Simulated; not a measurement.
# Run report: Si$_{2}$NH$_{7}$, geometry relaxation (part 1 of 2)

System: Si$_{2}$NH$_{7}$.
Method: RKS PBE0-D4/def2-TZVP.

Figures and captions count atoms from 1; the log counts them from 0 in places.

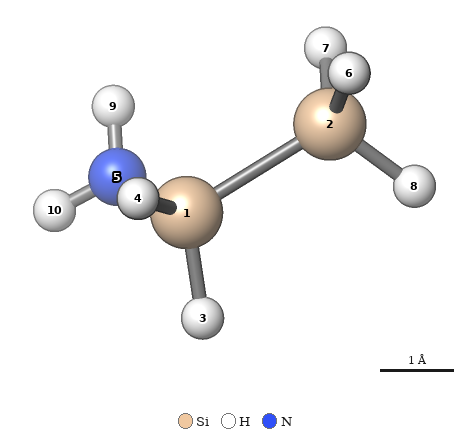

Fig. 1: The starting structure (ball-and-stick view, seen at a tilt; atoms are numbered from 1 in the order of the input). Bond lengths as drawn: H–N 1.01 Å, H–Si 1.49 to 1.50 Å, N–Si 1.73 Å and Si–Si 2.33 Å.

### Input file
```yaml
crystal:
  periodic: [false, false, false]
  atoms:
    - {symbol: Si, position_ang: [-0.725541, -0.691766, -0.221750]}
    - {symbol: Si, position_ang: [-0.079980, 1.123292, 1.096961]}
    - {symbol: H, position_ang: [-0.700267, -0.382623, -1.676962]}
    - {symbol: H, position_ang: [0.214678, -1.836163, -0.002847]}
    - {symbol: N, position_ang: [-2.375180, -1.052313, 0.164034]}
    - {symbol: H, position_ang: [1.161820, 0.841836, 1.868875]}
    - {symbol: H, position_ang: [-1.139970, 1.456619, 2.098319]}
    - {symbol: H, position_ang: [0.141514, 2.348588, 0.280744]}
    - {symbol: H, position_ang: [-2.673743, -1.037409, 1.125886]}
    - {symbol: H, position_ang: [-2.876608, -1.757812, -0.352335]}
basis:
  gaussian: {orbitals: def2-TZVP}
hamiltonian: {xc: pbe0, dispersion: d4}
relax: {f_tol: 0.005, max_steps: 200}
```

Run as:
```bash
dft run in.yaml --threads 8 --pin off --events-out ev --progress --plain --max-ram 19148MiB
```

### Output
```
Functional definition: PBE0
  name "PBE0"
  cite "Adamo & Barone, J. Chem. Phys. 110, 6158 (1999) doi:10.1063/1.478522"
  cite "Perdew, Burke & Ernzerhof, Phys. Rev. Lett. 77, 3865 (1996) doi:10.1103/PhysRevLett.77.3865"
  parent pbe
  parameter a = 0.25
  parameter kappa = 0.804
  parameter beta = 0.06672455060314922
  exchange = (1 - a)*pbe_x(kappa = kappa, mu = beta*pi^2/3) + a*exact_x
  correlation = pbe_c(beta = beta)
999 factors; their error is unknown
mean field evaluation 1: about -17346.2984 eV, gradient 5.6e1 eV
mean field evaluation 2: about -17337.4214 eV, gradient 8.0e1 eV
mean field evaluation 4: about -17352.2218 eV, gradient 1.7e0 eV
mean field evaluation 8: about -17352.2997 eV, gradient 3.8e-2 eV
mean field -17352.29970190 eV, -637.6852522337 hartree, gradient 2.2e-5 eV, S^2 0.000000; 0 other end points of the search recorded, 0 dependent functions left out
the calculation of the forces begins
reference -17352.29973626 eV, -637.6852534965 hartree; 21, 21 occupied and 126, 126 virtual orbitals, 999 factors
relax step   1: F+E_penalty+E_count = -17352.45737181 eV  Δ(F+E_penalty+E_count) = +0.000e0 eV  max|allowed force component| = 4.062e-1 eV/Å  Δτ_max = 0.0000 Å  (25 SCF iters, accepted)
these checks for a lower state are left out or cut short: starts, cluster_reference, orbital_swaps, neighbouring_geometries, increment
999 factors; their error is unknown
mean field evaluation 16: about -17352.2331 eV, gradient 1.6e0 eV
mean field -17352.30843699 eV, -637.6855732423 hartree, gradient 9.5e-6 eV, S^2 0.000000; 0 other end points of the search recorded, 0 dependent functions left out
[... from here on the field's lines of each further geometry are left out, up to the last ...]
relax step   2: F+E_penalty+E_count = -17352.46630765 eV  Δ(F+E_penalty+E_count) = -8.936e-3 eV  max|allowed force component| = 1.126e-1 eV/Å  Δτ_max = 0.0482 Å  (29 SCF iters, accepted)
relax step   3: F+E_penalty+E_count = -17352.46794097 eV  Δ(F+E_penalty+E_count) = -1.633e-3 eV  max|allowed force component| = 6.307e-2 eV/Å  Δτ_max = 0.0162 Å  (30 SCF iters, accepted)
relax step   4: F+E_penalty+E_count = -17352.46874030 eV  Δ(F+E_penalty+E_count) = -7.993e-4 eV  max|allowed force component| = 1.626e-1 eV/Å  Δτ_max = 0.0439 Å  (29 SCF iters, accepted)
relax step   5: F+E_penalty+E_count = -17352.47065170 eV  Δ(F+E_penalty+E_count) = -1.911e-3 eV  max|allowed force component| = 1.197e-1 eV/Å  Δτ_max = 0.0602 Å  (28 SCF iters, accepted)
relax step   6: F+E_penalty+E_count = -17352.46916999 eV  Δ(F+E_penalty+E_count) = +1.482e-3 eV  max|allowed force component| = 3.644e-1 eV/Å  Δτ_max = 0.1947 Å  (27 SCF iters, rejected (line search))
relax step   7: F+E_penalty+E_count = -17352.47716267 eV  Δ(F+E_penalty+E_count) = -6.511e-3 eV  max|allowed force component| = 7.660e-2 eV/Å  Δτ_max = 0.0971 Å  (28 SCF iters, accepted)
relax step   8: F+E_penalty+E_count = -17352.48234854 eV  Δ(F+E_penalty+E_count) = -5.186e-3 eV  max|allowed force component| = 8.007e-2 eV/Å  Δτ_max = 0.0958 Å  (28 SCF iters, accepted)
relax step   9: F+E_penalty+E_count = -17352.48483235 eV  Δ(F+E_penalty+E_count) = -2.484e-3 eV  max|allowed force component| = 2.352e-1 eV/Å  Δτ_max = 0.1463 Å  (27 SCF iters, accepted)
relax step  10: F+E_penalty+E_count = -17352.48731545 eV  Δ(F+E_penalty+E_count) = -2.483e-3 eV  max|allowed force component| = 2.188e-1 eV/Å  Δτ_max = 0.0860 Å  (28 SCF iters, accepted)
relax step  11: F+E_penalty+E_count = -17352.49260534 eV  Δ(F+E_penalty+E_count) = -5.290e-3 eV  max|allowed force component| = 1.217e-1 eV/Å  Δτ_max = 0.1999 Å  (27 SCF iters, accepted)
relax step  12: F+E_penalty+E_count = -17352.47352948 eV  Δ(F+E_penalty+E_count) = +1.908e-2 eV  max|allowed force component| = 5.206e-1 eV/Å  Δτ_max = 0.2000 Å  (27 SCF iters, rejected (line search))
relax step  13: F+E_penalty+E_count = -17352.49886235 eV  Δ(F+E_penalty+E_count) = -6.257e-3 eV  max|allowed force component| = 4.286e-2 eV/Å  Δτ_max = 0.1000 Å  (27 SCF iters, accepted)
relax step  14: F+E_penalty+E_count = -17352.50088083 eV  Δ(F+E_penalty+E_count) = -2.018e-3 eV  max|allowed force component| = 3.903e-2 eV/Å  Δτ_max = 0.0725 Å  (28 SCF iters, accepted)
relax step  15: F+E_penalty+E_count = -17352.50097090 eV  Δ(F+E_penalty+E_count) = -9.007e-5 eV  max|allowed force component| = 1.823e-1 eV/Å  Δτ_max = 0.0494 Å  (27 SCF iters, accepted)
relax step  16: F+E_penalty+E_count = -17352.50161915 eV  Δ(F+E_penalty+E_count) = -6.482e-4 eV  max|allowed force component| = 1.054e-1 eV/Å  Δτ_max = 0.0208 Å  (28 SCF iters, accepted)
relax step  17: F+E_penalty+E_count = -17352.50116446 eV  Δ(F+E_penalty+E_count) = +4.547e-4 eV  max|allowed force component| = 8.691e-2 eV/Å  Δτ_max = 0.0128 Å  (29 SCF iters, rejected (line search))
relax step  18: F+E_penalty+E_count = -17352.50204419 eV  Δ(F+E_penalty+E_count) = -4.250e-4 eV  max|allowed force component| = 1.736e-2 eV/Å  Δτ_max = 0.0064 Å  (22 SCF iters, accepted)
relax step  19: F+E_penalty+E_count = -17352.50210408 eV  Δ(F+E_penalty+E_count) = -5.989e-5 eV  max|allowed force component| = 2.625e-3 eV/Å  Δτ_max = 0.0086 Å  (30 SCF iters, accepted)
relax step  20: F+E_penalty+E_count = -17352.50212182 eV  Δ(F+E_penalty+E_count) = -1.775e-5 eV  max|allowed force component| = 3.859e-3 eV/Å  Δτ_max = 0.0095 Å  (29 SCF iters, accepted)
relax step  21: F+E_penalty+E_count = -17352.50212679 eV  Δ(F+E_penalty+E_count) = -4.971e-6 eV  max|allowed force component| = 5.131e-3 eV/Å  Δτ_max = 0.0057 Å  (21 SCF iters, accepted)
the calculation of the forces begins
reference -17352.34466448 eV, -637.6869045779 hartree; 21, 21 occupied and 126, 126 virtual orbitals, 999 factors
relax step  22: F+E_penalty+E_count = -17352.50212926 eV  Δ(F+E_penalty+E_count) = -2.463e-6 eV  max|allowed force component| = 2.408e-3 eV/Å  Δτ_max = 0.0008 Å  (20 SCF iters, accepted)
999 factors; their error is unknown
mean field evaluation 160: about -17352.2765 eV, gradient 2.0e-1 eV
```

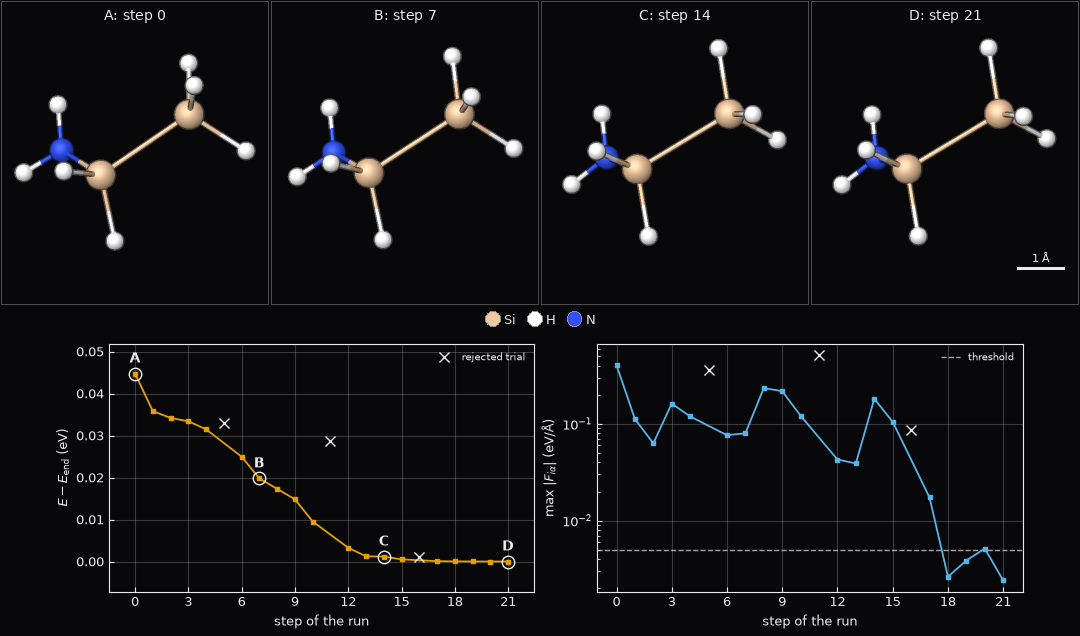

Fig. 2: Frames of the relaxation (ball-and-stick view, seen at a tilt) above the curves, on which the letters mark them (the first geometry is step 0 here and step 1 in the log).

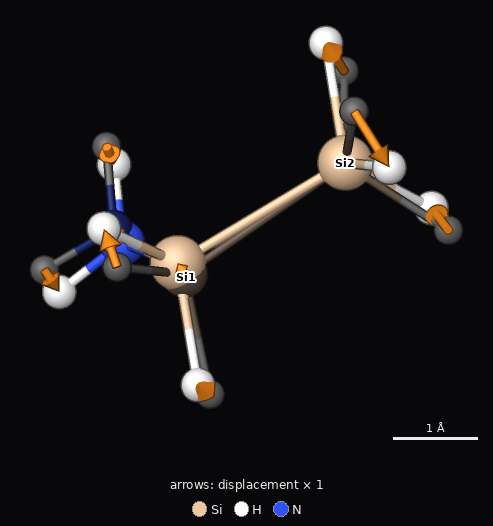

Fig. 3: Start (faint) and end (solid) with the displacements as orange arrows, at true length (ball-and-stick view, seen at a tilt). The two geometries are laid on each other by the best rigid fit. The atom that moves furthest after the best rigid fit is H6 (0.80 Å). By element the largest moves are H 0.80 Å, N 0.23 Å, Si 0.16 Å. Among the contacts that change: Si1–N5 1.732 → 1.724 Å, Si1–Si2 2.335 → 2.341 Å, Si2–H7 1.496 → 1.491 Å. The energy falls by 0.045 eV in 21 geometry steps. Largest force component: 0.41 eV/Å at the start, 0.0024 eV/Å at the end. The line search rejected the trial steps at points 5, 11, 16 (counted from 0) and went back. (Atoms are counted from 1 in the order of the input.)

```
mean field -17352.34463055 eV, -637.6869033312 hartree, gradient 1.0e-5 eV, S^2 0.000000; 1 other end points of the search recorded, 0 dependent functions left out
the calculation of the forces begins
reference -17352.34466448 eV, -637.6869045779 hartree; 21, 21 occupied and 126, 126 virtual orbitals, 999 factors
Total energy: -17352.50216318 eV, -637.6926925486 hartree
Atom 0 at    -0.710815    -0.780955    -0.084477 Å, force    -0.000241     0.000618     0.000449 eV/Å
Atom 1 at    -0.067113     1.120404     1.119757 Å, force     0.000330     0.000504     0.000323 eV/Å
Atom 2 at    -0.327548    -0.651902    -1.516837 Å, force     0.000117    -0.000444     0.000341 eV/Å
Atom 3 at     0.050358    -1.952769     0.453657 Å, force    -0.000159     0.000374    -0.000480 eV/Å
Atom 4 at    -2.428795    -0.915824    -0.020300 Å, force    -0.002408    -0.001594     0.000819 eV/Å
Atom 5 at     1.416570     1.193302     1.218425 Å, force    -0.000552    -0.000156    -0.000013 eV/Å
Atom 6 at    -0.620182     1.060565     2.502884 Å, force     0.000307    -0.000279    -0.000601 eV/Å
Atom 7 at    -0.565684     2.364973     0.475119 Å, force     0.000061    -0.000462     0.000014 eV/Å
Atom 8 at    -2.898889    -0.867335     0.869332 Å, force     0.001105     0.001049     0.000372 eV/Å
Atom 9 at    -2.901179    -1.558210    -0.636634 Å, force     0.001441     0.000390    -0.001225 eV/Å
Dipole moment:    -0.234433    -0.196925     0.036380 e Å
```

### Trajectory as extended XYZ (Å, eV, eV/Å), 22 frames, from step=1 to step=22
```
10
Properties=species:S:1:pos:R:3:forces:R:3 step=1 energy=-17352.45737
Si   -0.7255   -0.6918   -0.2218   -0.4062  -0.3452  -0.0582
Si   -0.0800    1.1233    1.0970    0.0090   0.2844   0.2235
H    -0.7003   -0.3826   -1.6770    0.1169   0.0426   0.0056
H     0.2147   -1.8362   -0.0028    0.0688   0.0662  -0.0187
N    -2.3752   -1.0523    0.1640    0.1136   0.0991   0.0471
H     1.1618    0.8418    1.8689    0.0268  -0.0235  -0.0647
H    -1.1400    1.4566    2.0983    0.0095  -0.0972  -0.0878
H     0.1415    2.3486    0.2807    0.0243  -0.0350  -0.0243
H    -2.6737   -1.0374    1.1259    0.0030   0.0006  -0.0011
H    -2.8766   -1.7578   -0.3523    0.0343   0.0080  -0.0215
10
Properties=species:S:1:pos:R:3:forces:R:3 step=2 energy=-17352.46631
Si   -0.7360   -0.7032   -0.2110   -0.0953   0.0082  -0.0148
Si   -0.0787    1.1329    1.0965   -0.0421  -0.0295   0.0381
H    -0.6657   -0.3636   -1.6593   -0.0039  -0.0379   0.0055
H     0.2310   -1.8252    0.0065   -0.0249  -0.0052  -0.0023
N    -2.3866   -1.0463    0.1732    0.1126   0.0163  -0.0307
H     1.1766    0.8376    1.8411   -0.0129   0.0256   0.0062
H    -1.1635    1.4177    2.0825    0.0693   0.0227  -0.0061
H     0.1439    2.3496    0.2687   -0.0209  -0.0084   0.0145
H    -2.6810   -1.0470    1.1365    0.0101   0.0103  -0.0008
H    -2.8932   -1.7401   -0.3538    0.0082  -0.0019  -0.0095
10
Properties=species:S:1:pos:R:3:forces:R:3 step=3 energy=-17352.46794
Si   -0.7353   -0.7035   -0.2178   -0.0631  -0.0003   0.0238
Si   -0.0821    1.1295    1.1011   -0.0076  -0.0045   0.0025
H    -0.6674   -0.3767   -1.6686    0.0074  -0.0041   0.0074
H     0.2268   -1.8289    0.0012   -0.0068  -0.0029   0.0032
N    -2.3833   -1.0437    0.1694    0.0502   0.0002  -0.0199
H     1.1741    0.8429    1.8465    0.0010   0.0067  -0.0066
H    -1.1552    1.4252    2.0941    0.0228  -0.0055  -0.0056
H     0.1351    2.3465    0.2731   -0.0104   0.0020   0.0054
H    -2.6769   -1.0358    1.1330    0.0053   0.0080  -0.0042
H    -2.8890   -1.7432   -0.3510    0.0013   0.0005  -0.0060
10
Properties=species:S:1:pos:R:3:forces:R:3 step=4 energy=-17352.46874
Si   -0.7314   -0.7104   -0.2093   -0.0717   0.0072   0.0308
Si   -0.0811    1.1296    1.1016   -0.0133  -0.0237  -0.0077
H    -0.6574   -0.3940   -1.6619    0.0121  -0.0014   0.0046
H     0.2247   -1.8376    0.0225    0.0022  -0.0076   0.0038
N    -2.3823   -1.0433    0.1685    0.1626   0.1112  -0.0377
H     1.1912    0.8623    1.8233    0.0268   0.0005   0.0052
H    -1.1385    1.4094    2.1140    0.0051  -0.0061   0.0067
H     0.1021    2.3495    0.2725   -0.0079   0.0253  -0.0115
H    -2.6827   -1.0430    1.1283   -0.0369  -0.0189   0.0339
H    -2.8978   -1.7103   -0.3787   -0.0789  -0.0865  -0.0281
10
Properties=species:S:1:pos:R:3:forces:R:3 step=5 energy=-17352.47065
Si   -0.7291   -0.7190   -0.1954   -0.0236   0.0083   0.0120
Si   -0.0775    1.1298    1.1035   -0.0010  -0.0134  -0.0133
H    -0.6373   -0.4185   -1.6503    0.0167   0.0056   0.0028
H     0.2178   -1.8495    0.0568    0.0044  -0.0091   0.0102
N    -2.3845   -1.0412    0.1599    0.1197   0.0875  -0.0848
H     1.2246    0.8930    1.7837    0.0118  -0.0024  -0.0088
H    -1.1067    1.3821    2.1510   -0.0008  -0.0075   0.0121
H     0.0483    2.3576    0.2736   -0.0119   0.0113  -0.0032
H    -2.7014   -1.0421    1.1142   -0.0642  -0.0467   0.0147
H    -2.9074   -1.6799   -0.4161   -0.0512  -0.0336   0.0583
```

The PBE0-D4/def2-TZVP relaxation behind this (10 atoms in its input) took 21 s (wall time) on 8 threads of Arm Neoverse V1. The host was shared with other jobs. The program was a development build.
